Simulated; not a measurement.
## Vibrations at H_i in LaOF (P4/nmm)

Which modes are local to H_i in LaOF (P4/nmm), and how do they shift with mass?

Program: an electronic-structure code. Level of theory: plane-wave PAW DFT, r2SCAN; finite-displacement force constants among the atoms nearest to a defect, the others at rest. Results are calculated unless marked as measured.

## Step 1: Set-up

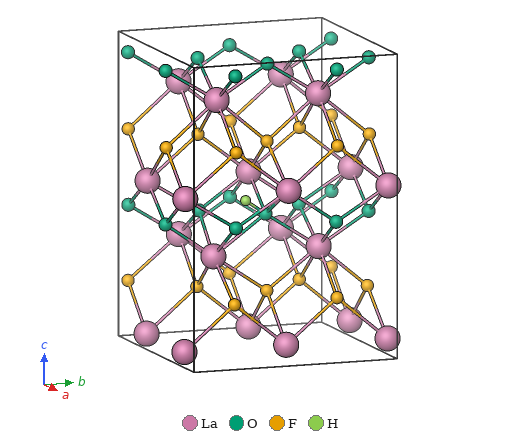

Start, viewed slightly off an axis; lanthanum pink, oxygen teal, fluorine orange, hydrogen green. Some periodic images of atoms are drawn too.

The cell holds 49 atoms: 16 La, 16 O, 16 F and 1 H. Cell: a = 8.154 Å, b = 8.154 Å, c = 11.651 Å, α = 90.0°, β = 90.0°, γ = 90.0°. It derives from LaOF (space group P4/nmm). Nearest the centre at fractional (0.375, 0.500, 0.804): O45 at 1.14 Å, H49 at 1.32 Å, La19 at 1.36 Å, O10 at 2.31 Å, O22 at 2.35 Å, F42 at 2.45 Å, La44 at 2.99 Å, O21 at 3.13 Å. The cell carries charge +1.

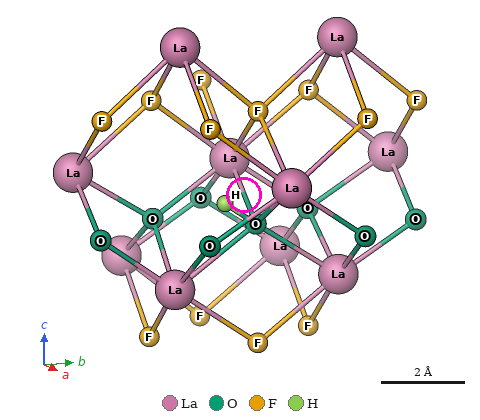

The atoms within 5 Å of the centre. A ring marks the centre wherever it is empty.

The cell's shortest repeat is 8.2 Å.

## Step 2: Vibrational modes, charge +1

Displacing only the atoms next to the defect is far cheaper than the whole cell and serves for modes that stay there; each atom costs up to six self-consistent solves.

The 8 atoms nearest to the defect's light atom are displaced in turn, the others stay at rest.

Contents of phon.qp1/input.yaml:

```yaml
crystal:
  lattice:
    - [8.15362082, 0.0, 0.0]
    - [0.0, 8.15362082, 0.0]
    - [0.0, 0.0, 11.65075353]
  atoms:
    - { symbol: La, position: [0.24768973246, -0.00029319963, 0.35570395327] }
    - { symbol: La, position: [-0.00175739736, 0.24976631789, 0.14320983053] }
    - { symbol: O, position: [-0.00176981264, 0.00071305791, 0.24978932346] }
    - { symbol: O, position: [0.24857209947, 0.25064354695, 0.24959062216] }
    - { symbol: F, position: [0.24507657479, 0.25365658314, -0.00141141091] }
    - { symbol: F, position: [-0.00179327233, 0.00199442225, -0.00200920921] }
    - { symbol: La, position: [0.24836650414, 0.00421852003, 0.85769292676] }
    - { symbol: La, position: [-0.0017301497, 0.25113884012, 0.64106655651] }
    - { symbol: O, position: [-0.00176889759, 0.00252584913, 0.74868466198] }
    - { symbol: O, position: [0.25390172244, 0.25545613991, 0.7496912441] }
    - { symbol: F, position: [0.24872172457, 0.24668217407, 0.49943388035] }
    - { symbol: F, position: [-0.00170520785, 0.00101091829, 0.50051889257] }
    - { symbol: La, position: [0.24787073291, 0.50074787646, 0.35702321935] }
    - { symbol: La, position: [-0.00175586611, 0.75281799539, 0.14339253983] }
    - { symbol: O, position: [-0.00176829771, 0.50092276363, 0.25040281651] }
    - { symbol: O, position: [0.24835757717, 0.75037077141, 0.24927408697] }
    - { symbol: F, position: [0.24601557006, 0.75288601578, -0.00096172157] }
    - { symbol: F, position: [-0.00176855834, 0.50378824744, 0.00147637215] }
    - { symbol: La, position: [0.23244291545, 0.50751387944, 0.86408046099] }
    - { symbol: La, position: [-0.00177145147, 0.75363615147, 0.63908606918] }
    - { symbol: O, position: [-0.00176715071, 0.50296371788, 0.75246637771] }
    - { symbol: O, position: [0.25107590996, 0.74795913851, 0.7495330298] }
    - { symbol: F, position: [0.24877452924, 0.75115760453, 0.50055180785] }
    - { symbol: F, position: [-0.00176147677, 0.50006799715, 0.50209104301] }
    - { symbol: La, position: [0.74878086686, -0.00028298724, 0.35568692017] }
    - { symbol: La, position: [0.49820835392, 0.25129329163, 0.14165610042] }
    - { symbol: O, position: [0.49822823404, 0.00028675262, 0.24861809687] }
    - { symbol: O, position: [0.74787675808, 0.25066228711, 0.24955717992] }
    - { symbol: F, position: [0.75140155668, 0.25365215381, -0.00145580091] }
    - { symbol: F, position: [0.49824812268, 0.00314696386, -0.00372680268] }
    - { symbol: La, position: [0.74812541949, 0.00419986629, 0.85768990163] }
    - { symbol: La, position: [0.49825479952, 0.23531298693, 0.62930099121] }
    - { symbol: O, position: [0.49824834442, -0.00044435269, 0.74417384871] }
    - { symbol: O, position: [0.74259309475, 0.25543314645, 0.74966388172] }
    - { symbol: F, position: [0.74784779853, 0.24663596415, 0.49940510761] }
    - { symbol: F, position: [0.49826180182, -0.0064624375, 0.49935015763] }
    - { symbol: La, position: [0.74860609572, 0.50073927612, 0.35700254964] }
    - { symbol: La, position: [0.49823479847, 0.7506850219, 0.14159275529] }
    - { symbol: O, position: [0.49821546211, 0.50121039157, 0.2500764186] }
    - { symbol: O, position: [0.74809373971, 0.75036068926, 0.24925675617] }
    - { symbol: F, position: [0.7503872343, 0.75284270606, -0.00098940992] }
    - { symbol: F, position: [0.49826322959, 0.49892702259, -0.00441903287] }
    - { symbol: La, position: [0.76400277511, 0.50743652608, 0.86408535963] }
    - { symbol: La, position: [0.49824024954, 0.75380671079, 0.63942715915] }
    - { symbol: O, position: [0.49823737869, 0.49180041541, 0.75784611857] }
    - { symbol: O, position: [0.74542348965, 0.74795308009, 0.74951469987] }
    - { symbol: F, position: [0.7477681217, 0.75122289977, 0.50051838364] }
    - { symbol: F, position: [0.49833081786, 0.49825116852, 0.50539366452] }
    - { symbol: H, position: [0.49812045179, 0.39425827774, 0.8048816145] }
  host:
    repeats: [2, 2, 2]
    atoms:
      - { symbol: La, position: [0.5, 0.0, 0.71558582] }
      - { symbol: La, position: [0.0, 0.5, 0.28441418] }
      - { symbol: O, position: [0.0, 0.0, 0.5] }
      - { symbol: O, position: [0.5, 0.5, 0.5] }
      - { symbol: F, position: [0.5, 0.5, 0.0] }
      - { symbol: F, position: [0.0, 0.0, 0.0] }
total_charge: 1
basis:
  ecutwfc: 500
  xc_grid: 2
hamiltonian:
  xc: r2scan
kpoints:
  mp_grid: { grid: [1, 1, 1] }
scf:
  occupations: { method: fermi_dirac, width: 0.01 }
  max_iter: 80
output: {}
checkpoint:
  read: "../qp1.relax_smeared.run"
  write: "../phon.qp1.run"
  compress: false
  write_wavefunctions: false
  write_every: 100000
phonons:
  supercell: [1, 1, 1]
  displaced_sites: [9, 18, 31, 33, 41, 42, 44, 48]
```

The run is started by

```console
dft run input.yaml --threads 4 --pin off --max-ram 7536MiB --backend cpu --events-out ev --progress --plain --runs-dir out
```

Numbers of over 12 decimals in the logs are rounded to 6 here.

The log of the run:

```text
[... repeated set-up lines and file paths are left out, and long positions are rounded to six places ...]
Warning: basis.xc_grid 2: finite-displacement phonons take 5 at the least, and a number is run as typed, so the frequencies can be off [figures from the program's tests cut]
Engine: dft, x86_64-unknown-linux-gnu
Pseudopotentials: kind: paw
Pseudopotential: La, paw, valence charge 11, recommended cutoff 500 eV (meta_gga), La.paw
Pseudopotential: O, paw, valence charge 6, recommended cutoff 500 eV (meta_gga), O.paw
Pseudopotential: F, paw, valence charge 7, recommended cutoff 500 eV (meta_gga), F.paw
Pseudopotential: H, paw, valence charge 1, recommended cutoff 500 eV (meta_gga), H.paw
Functional definition: r2SCAN
  parameter k0 = 0.174
  parameter k1 = 0.065
  parameter a1 = 4.9479
  exchange = r2scan_x(k0 = k0, k1 = k1, a1 = a1)
  correlation = r2scan_c
Crystal: 49 atoms, lattice volume = 774.560 Å³
Basis set: ecut = 500 eV, 19643 PW (Γ), exchange–correlation on 120×120×180 points (8 copies of the dense FFT grid, shifted against one another)
Bands: 241, of which v1, the nominal top of the filled ones, is band 192 counted from 1 (191 counted from 0)
Symmetry: 1 space group operations
k-points: 1
Non-local potential: La, projectors of the file, l = 0: 3, l = 1: 2, l = 2: 2, l = 3: 3
Non-local potential: O, projectors of the file, l = 0: 2, l = 1: 2, l = 2: 1
Non-local potential: F, projectors of the file, l = 0: 2, l = 1: 2, l = 2: 1
Non-local potential: H, projectors of the file, l = 0: 2, l = 1: 1
PAW form: soft (Blöchl's): semilocal exchange-correlation on the pseudo side does not see the compensation charge
PAW frozen core: La, regenerated for the run's functional (the file was generated under x = pbe(κ = 0.804, μ = 0.219515), c = pbe(β = 0.066725))
PAW frozen core: O, regenerated for the run's functional (the file was generated under x = pbe(κ = 0.804, μ = 0.219515), c = pbe(β = 0.066725))
PAW frozen core: F, regenerated for the run's functional (the file was generated under x = pbe(κ = 0.804, μ = 0.219515), c = pbe(β = 0.066725))
PAW one-centre angular grid: La, 974 points (default); XC on 160 Gauss nodes
PAW one-centre angular grid: O, 302 points (default); XC on 160 Gauss nodes
PAW one-centre angular grid: F, 302 points (default); XC on 160 Gauss nodes
PAW one-centre angular grid: H, 302 points (default); XC on 160 Gauss nodes
Initial density: read from a saved state, or passed on in memory by an earlier SCF of this step, an earlier step, the calling program or the single point that the run made first
Initial wavefunctions: those read from a saved state, or passed on in memory by an earlier step or the calling program
Functional: x = r2scan, c = r2scan; τ floored in thin density (d = 2e-4 eV/Å³)
iter 1 solved again at ethr=1.00e-12 eV; its pass at ethr=3.10e-3 eV (dr2=1.91e-9 eV) is discarded
SCF iter   1: F=—  HF=-122424.014262 eV  |F-HF|=—  |Δ(HF+E_count)|=         —  Δρ=4.28e-7  dr2=1.91e-9  dr2_τ=8.29e-11  ethr=1.00e-12  ⟨swp⟩=5.0  Hψ=865  notcnv=0
preconditioner: auto → Resta (q_TF=auto, 2.427 Å⁻¹)  ε∞=4.0  [insulator: Δε(μ)=5.022 eV  Ē_g=14.367 eV  σ=0.010 eV  W_gap=1.00  n_scr=188 (ndim 8)  ℏωp=25.0 eV  f_vac=0.080  D(μ)=0.00/eV (n_scr^D=0)  ε∞_Penn≈4.0]
SCF iter   2: F=—  HF=-122424.014262 eV  |F-HF|=—  |Δ(HF+E_count)|=  5.68e-10  Δρ=2.83e-7  dr2=9.35e-10  dr2_τ=2.64e-11  ethr=1.00e-12  ⟨swp⟩=1.0  Hψ=241  notcnv=0
SCF iter   3: F=—  HF=-122424.014262 eV  |F-HF|=—  |Δ(HF+E_count)|=  5.82e-10  Δρ=1.36e-7  dr2=1.27e-10  dr2_τ=2.08e-11  ethr=1.00e-12  ⟨swp⟩=1.0  Hψ=241  notcnv=0
SCF iter   4: F=-122424.014262 eV  HF=-122424.014262 eV  |F-HF|=1.46e-11  |Δ(HF+E_count)|=  4.37e-11  Δρ=3.10e-8  dr2=3.69e-12  dr2_τ=5.48e-13  ethr=1.00e-12  ⟨swp⟩=5.0  Hψ=816  notcnv=0
SCF 1 converged in 4 iterations: F = -122424.014262 eV  dr2 = 3.69e-12
[...]
SCF 10 converged in 5 iterations: F = -122424.014238 eV  dr2 = 2.09e-12
[...]
SCF 11 converged in 8 iterations: F = -122424.014230 eV  dr2 = 2.67e-12
[...]
SCF 12 converged in 5 iterations: F = -122424.014241 eV  dr2 = 9.61e-13
[...]
SCF 13 converged in 9 iterations: F = -122424.014248 eV  dr2 = 1.35e-12
[...]
SCF 14 converged in 5 iterations: F = -122424.014234 eV  dr2 = 9.48e-13
[...]
SCF 46 converged in 4 iterations: F = -122424.014200 eV  dr2 = 2.65e-12
[...]
SCF 47 converged in 9 iterations: F = -122424.014237 eV  dr2 = 6.58e-13
[...]
SCF 48 converged in 4 iterations: F = -122424.014218 eV  dr2 = 2.49e-12
[...]
SCF 49 converged in 9 iterations: F = -122424.014199 eV  dr2 = 1.80e-12
[...]
SCF 50 converged in 4 iterations: F = -122424.014239 eV  dr2 = 2.91e-12
SCF converged after 2 iterations
Free energy (F): -122424.014262 eV
Harris-Foulkes:  -122424.014262 eV  (|F-HF|=0.00e0)
Internal energy: -122424.014262 eV  (E = F + TS)
E sigma→0 (E₀):  -122424.014262 eV
Fermi energy:    10.224539 eV
--- Per-component energies (eV) ---
  E_band       = -1025.606842
  E_kinetic    = 9253.665251
  E_local      = -19837.282335  (includes V_loc(G=0)·N_el)
  E_nonlocal   = 3439.178775
  E_hartree    = 7310.954136
  E_xc         = -4589.611235
  E_vxc        = -6162.925292  (∫ρ·V_xc dr)
  E_paw        = -92818.714646  (= ΣΔE_a)
  E_vpaw       = -2718.882796  (= ΣTr[D̂ρ^β])
  E_aug_tail   = 0.031156  (compensation charges beyond the density's cutoff)
  E_vtau       = 378.700128  (kinetic-family band-sum trace: ∫τ·v_τ [+ j·A + Jᵃ·Aᵃ] dr)
  E_ewald      = -25182.318244
  E_core_change = 0.082879  (= ΣΔE_core)
  E_smearing   = -0.000000  (= −TS)
  E_closure    = 0.000000  (closes the sum)
  E_deformation_potential = 18.285735  (in the stress; not in F)
  Σ components = -122424.014262   (vs F -122424.014262, Δ=0.00e0)
--- Forces (eV/Å), atoms counted from 1 ---
  atom   1  La    -0.00158357    -0.00131164     0.00687115
  atom   2  La    -0.00135662     0.00124322    -0.00159549
  [... 2 atoms left out ...]
  atom   5  F      0.00284935     0.00029914     0.00187723
  [... 4 atoms left out ...]
  atom  10  O     -0.00002460    -0.00229678     0.00285543
  [... 8 atoms left out ...]
  atom  19  La    -0.00581249     0.00173943    -0.00580437
  [... 1 atom left out ...]
  atom  21  O      0.00062939    -0.00135080     0.00443570
  atom  22  O      0.00005209     0.00076577     0.00424910
  [... 9 atoms left out ...]
  atom  32  La     0.00235942     0.00319899     0.00334338
  [... 9 atoms left out ...]
  atom  42  F     -0.00132422    -0.00027606    -0.00099227
  [... 1 atom left out ...]
  atom  44  La     0.00161119    -0.00200164    -0.00388094
  atom  45  O     -0.00074709     0.00319097     0.00783617
  [... 3 atoms left out ...]
  atom  49  H      0.00114690    -0.00348689     0.00238852
  max |Σ_I F_I| component: 1.21e-2 eV/Å
--- Band table (eV) ---
  k-point 0: bands = ["-22.9754", "-22.8777", "-22.8539", "-22.7775", [... 233 left out ...] "13.7941", "13.8040", "13.8119", "13.8163"]
--- Phonons: 48 displaced members + reference (amplitude 0.0025 Å, Σ member SCF iterations 310) ---
  symmetry images taken by strict's conditions (phonons.symmetry_images: auto; settled by no image being taken that strict refuses)
  force constants formed among 8 of 49 sites (O 9, La 18, La 31, O 33, F 41, La 42, O 44, H 48); the other 41 at rest. The modes move the named sites alone.
  the frequencies, the zero-point energy and the sums are of the block with the acoustic sum rule laid on its rows. Row sums over every site: 3.0e-2 eV/Å² at the most
  transpose residual: 5.1e-4 eV/Å²
  largest component of a force at the reference: 7.9e-3 eV/Å on a named site, 9.0e-3 eV/Å on a site at rest
  frequencies among the named sites at Γ of the cell (cm⁻¹): 107.83 124.98 125.05 139.80 143.57 149.23 154.79 165.93 198.59 210.23 216.23 227.46 265.36 276.53 315.73 324.22 338.61 374.19 399.61 423.18 430.01 838.99 915.46 3681.91
  unstable modes among the named sites: 0
  frequencies as built, with no sum rule (cm⁻¹): 107.87 124.99 125.02 139.82 143.59 149.33 154.79 165.94 198.62 210.99 216.27 227.45 265.28 276.90 315.32 323.71 338.85 373.65 399.99 423.27 430.12 838.97 916.20 3682.07
  zero-point energy: 0.653860 eV/cell   skipped modes (ω ≤ 0): 0
  not written: the harmonic force-constant file, the file of eigenvectors (these modes' are written with the force constants), the density of states and the dispersion, which are of every site
```

The job ended after 9.9 min (4 threads of AMD EPYC 7R43, shared host; peak memory 1.3 GiB; 36 min of CPU time).

Frequencies (cm⁻¹): 108, 125, 125, 140, 144, 149, 155, 166, 199, 210, 216, 227, 265, 277, 316, 324, 339, 374, 400, 423, 430, 839, 915, 3682.

The highest modes, neighbours within 0.3 cm⁻¹ together, with the atoms that hold the largest share of the mass-weighted motion:

| mode (cm⁻¹) | modes | mostly on | share |
| --- | --- | --- | --- |
| 3682 | 1 | H49 | 0.94 |
| 915 | 1 | H49 | 0.98 |
| 839 | 1 | H49 | 0.97 |
| 430 | 1 | 3 O atoms | 0.97 |
| 423 | 1 | 3 O atoms | 0.98 |
| 400 | 1 | 3 O atoms | 0.97 |
| 374 | 1 | 3 O atoms | 0.93 |
| 339 | 1 | 3 O atoms | 1.00 |
| 324 | 1 | 2 O atoms | 0.96 |
| 316 | 1 | 3 O atoms | 0.70 |
| 277 | 1 | 3 O atoms | 0.91 |
| 265 | 1 | 3 O atoms | 0.95 |

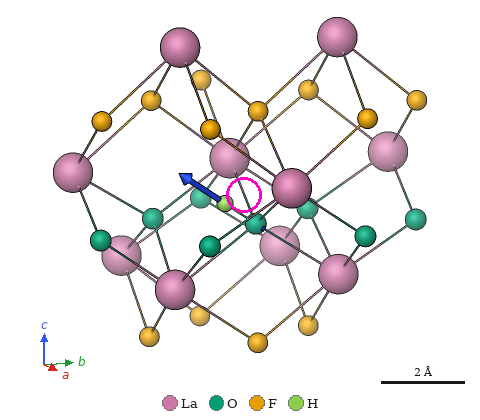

Displacements in the mode at 3682 cm⁻¹; arrows are exaggerated. A ring marks the centre wherever it is empty.

The same force constants with one atom's mass changed (harmonic; one of equivalent atoms and modes; a selection: the three modes with most weight on each atom were tried, and rows pass where the shift fits the atom's share). 0.113 u is the muon, whose zero-point motion makes the harmonic value poor.

| atom | mass (u) | new mass (u) | mode (cm⁻¹) | with the new mass (cm⁻¹) | old over new |
| --- | --- | --- | --- | --- | --- |
| H49 | 1.008 | 0.113 | 3682 | 10681 | 0.345 |
| H49 | 1.008 | 0.113 | 916 | 2710 | 0.338 |
| H49 | 1.008 | 0.113 | 839 | 2471 | 0.340 |
| H49 | 1.008 | 2.014 | 3682 | 2683 | 1.373 |
| H49 | 1.008 | 2.014 | 916 | 654 | 1.400 |
| H49 | 1.008 | 2.014 | 839 | 604 | 1.389 |
| H49 | 1.008 | 3.016 | 3682 | 2254 | 1.633 |
| H49 | 1.008 | 3.016 | 916 | 541 | 1.691 |
| H49 | 1.008 | 3.016 | 839 | 507 | 1.655 |
| O45 | 15.999 | 17.999 | 423 | 410 | 1.031 |
| O10 | 15.999 | 17.999 | 400 | 389 | 1.026 |
| O10 | 15.999 | 17.999 | 339 | 328 | 1.031 |
| O10 | 15.999 | 17.999 | 324 | 318 | 1.018 |
| O45 | 15.999 | 17.999 | 316 | 307 | 1.029 |
| O45 | 15.999 | 17.999 | 276 | 265 | 1.043 |

## Step 3: Summary of results

```json
{
 "atoms displaced": "8",
 "highest modes": "3682, 915, 839, 430 cm⁻¹",
 "highest mode lies on": "H49, share 0.94"
}
```

The highest mode among the displaced atoms lies at 3682 cm⁻¹, with a share of 0.94 on H49. More than 3 % above the host's highest zone-centre mode (524 cm⁻¹, from a linear-response run of the host's unit cell, which may be at another functional or a lower cutoff, so it is good to some per cent) lie 3682 cm⁻¹ (H49), 915 cm⁻¹ (H49), 839 cm⁻¹ (H49). A mode above the host's spectrum can't spread into the crystal, and holding atoms can only lower the highest mode, so that one is local unless the host has higher modes off the zone centre. In the relaxed cell the nearest neighbours of H49 are O45 at 0.97 Å, O10 at 2.38 Å and F42 at 2.38 Å. Deuterium moves the 3682 cm⁻¹ mode to 2683 cm⁻¹, a ratio of 1.373 against √2 = 1.414 for a hydrogen on a fixed wall. These values are harmonic: anharmonicity lowers a free stretch of hydrogen by some per cent, and for hydrogen in a short hydrogen bond or a bridge it is much larger. Limits: harmonic modes at zero temperature, the far atoms held, one cell of 49 atoms sampled at the zone centre, and r2SCAN's own bond lengths, which move frequencies by a few per cent. The run warns that the grid of the exchange–correlation energy is coarse for finite displacements.

[Logs are printed without paths, hosts, clocks, repeated set-up lines and the standing remarks that a program may print on its own settings, such as how far it seeks lower states.]

[Hosts, paths, dates, database ids (printed as entryN), source tags and the programs' standing remarks are cut or masked in the printed files.]

[For some hosts the program warned that the k-mesh of the response run may be too coarse for force constants and the static dielectric constant; such warnings are not shown here.]
